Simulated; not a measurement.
## Single-point calculation of GaSiH3SO2

System: GaSiH3SO2.
Method: UKS B2GP-PLYP/aug-cc-pVDZ.

Some settings of this run were made unusual or wrong on purpose. The geometry was changed on purpose from one at this level: PBE0-D4/def2-TZVP.

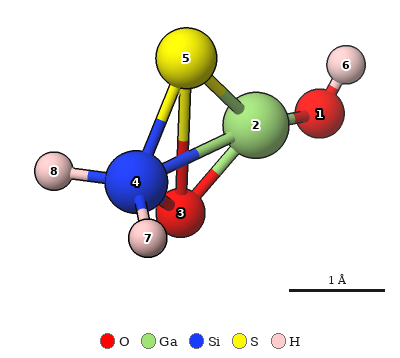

Figure 1. The input geometry (ball-and-stick view, seen at a tilt; atoms are numbered from 1 in the order of the input). Sticks mark near contacts.

**Outcome**

| quantity | value |
| --- | --- |
| outcome | converged |
| total energy | −75085.1000 eV |
| mean-field energy | −75077.1006 eV |
| SCF solution under orbital rotations | stable |
| hardware | 4 threads of Arm Neoverse V2, 23 GiB of memory available, shared host |
| wall time | 14 s (CPU time 52 s) |
| peak memory | 0.86 GiB |

**Diagnosis**

A setting was made wrong on purpose: squeeze. The program still converged; that alone doesn't make its numbers results for the intended system.

**The input**
```yaml
crystal:
  periodic: [false, false, false]
  atoms:
    - {symbol: O, position_ang: [-1.084806, 1.343690, -0.291226]}
    - {symbol: Ga, position_ang: [-0.310214, 0.618893, -0.035091]}
    - {symbol: O, position_ang: [-0.231338, -0.451015, -0.612108]}
    - {symbol: Si, position_ang: [0.522483, -0.827219, -0.006806]}
    - {symbol: S, position_ang: [0.535052, 0.116142, 1.043019]}
    - {symbol: H, position_ang: [-1.070093, 1.780369, 0.098439]}
    - {symbol: H, position_ang: [1.443923, -0.977004, -0.452825]}
    - {symbol: H, position_ang: [0.157526, -1.579885, 0.349957]}
basis:
  gaussian: {orbitals: aug-cc-pVDZ, final_grid: {core_spheres: 20, valence_spheres: 16, degree: 47}}
magnetization: {spin_polarized: true, initial_magnetization: 0}
hamiltonian: {xc: {name: B2GP-PLYP}}
```

Launch command:
```bash
dft run in.yaml --threads 4 --pin off --events-out ev --progress --plain --max-ram 10444MiB
```

**Log**
```
Functional definition: B2GP-PLYP
  name "B2GP-PLYP"
  cite "Karton, Tarnopolsky, Lamère, Schatz & Martin, J. Phys. Chem. A 112, 12868 (2008) doi:10.1021/jp801805p"
  cite "Becke, Phys. Rev. A 38, 3098 (1988) doi:10.1103/PhysRevA.38.3098"
  cite "Lee, Yang & Parr, Phys. Rev. B 37, 785 (1988) doi:10.1103/PhysRevB.37.785"
  parameter a = 0.65
  parameter c = 0.36
  exchange = (1 - a)*b88_x + a*exact_x
  correlation = (1 - c)*lyp_c + c*(mp2_os + mp2_ss)
1662 factors; integrals over basis functions are off by at most 1.5e-4 eV
mean field evaluation 1: about -75059.1513 eV, gradient 7.5e1 eV
mean field evaluation 2: about -75059.1955 eV, gradient 7.5e1 eV
mean field evaluation 4: about -75076.9028 eV, gradient 7.7e0 eV
mean field evaluation 8: about -75077.0999 eV, gradient 2.6e-1 eV
mean field evaluation 16: about -75077.1004 eV, gradient 4.5e-5 eV
mean field -75077.10042615 eV, -2759.0325515747 hartree, gradient 1.9e-6 eV, S^2 0.000000; 0 other end points of the search recorded, 0 dependent functions left out
21 core orbitals not correlated: weight in the atoms' cores, before any rotation towards them, 0.996 or more for the frozen orbitals, at most 0.003 for the correlated occupied ones
reference -75077.10057543 eV, -2759.0325570606 hartree; 19, 19 occupied and 123, 123 virtual orbitals, 1662 factors
second order -22.22061467 eV of doubles, -0.00000000 eV of singles
Total energy: -75085.09999671 eV, -2759.3265303705 hartree
```
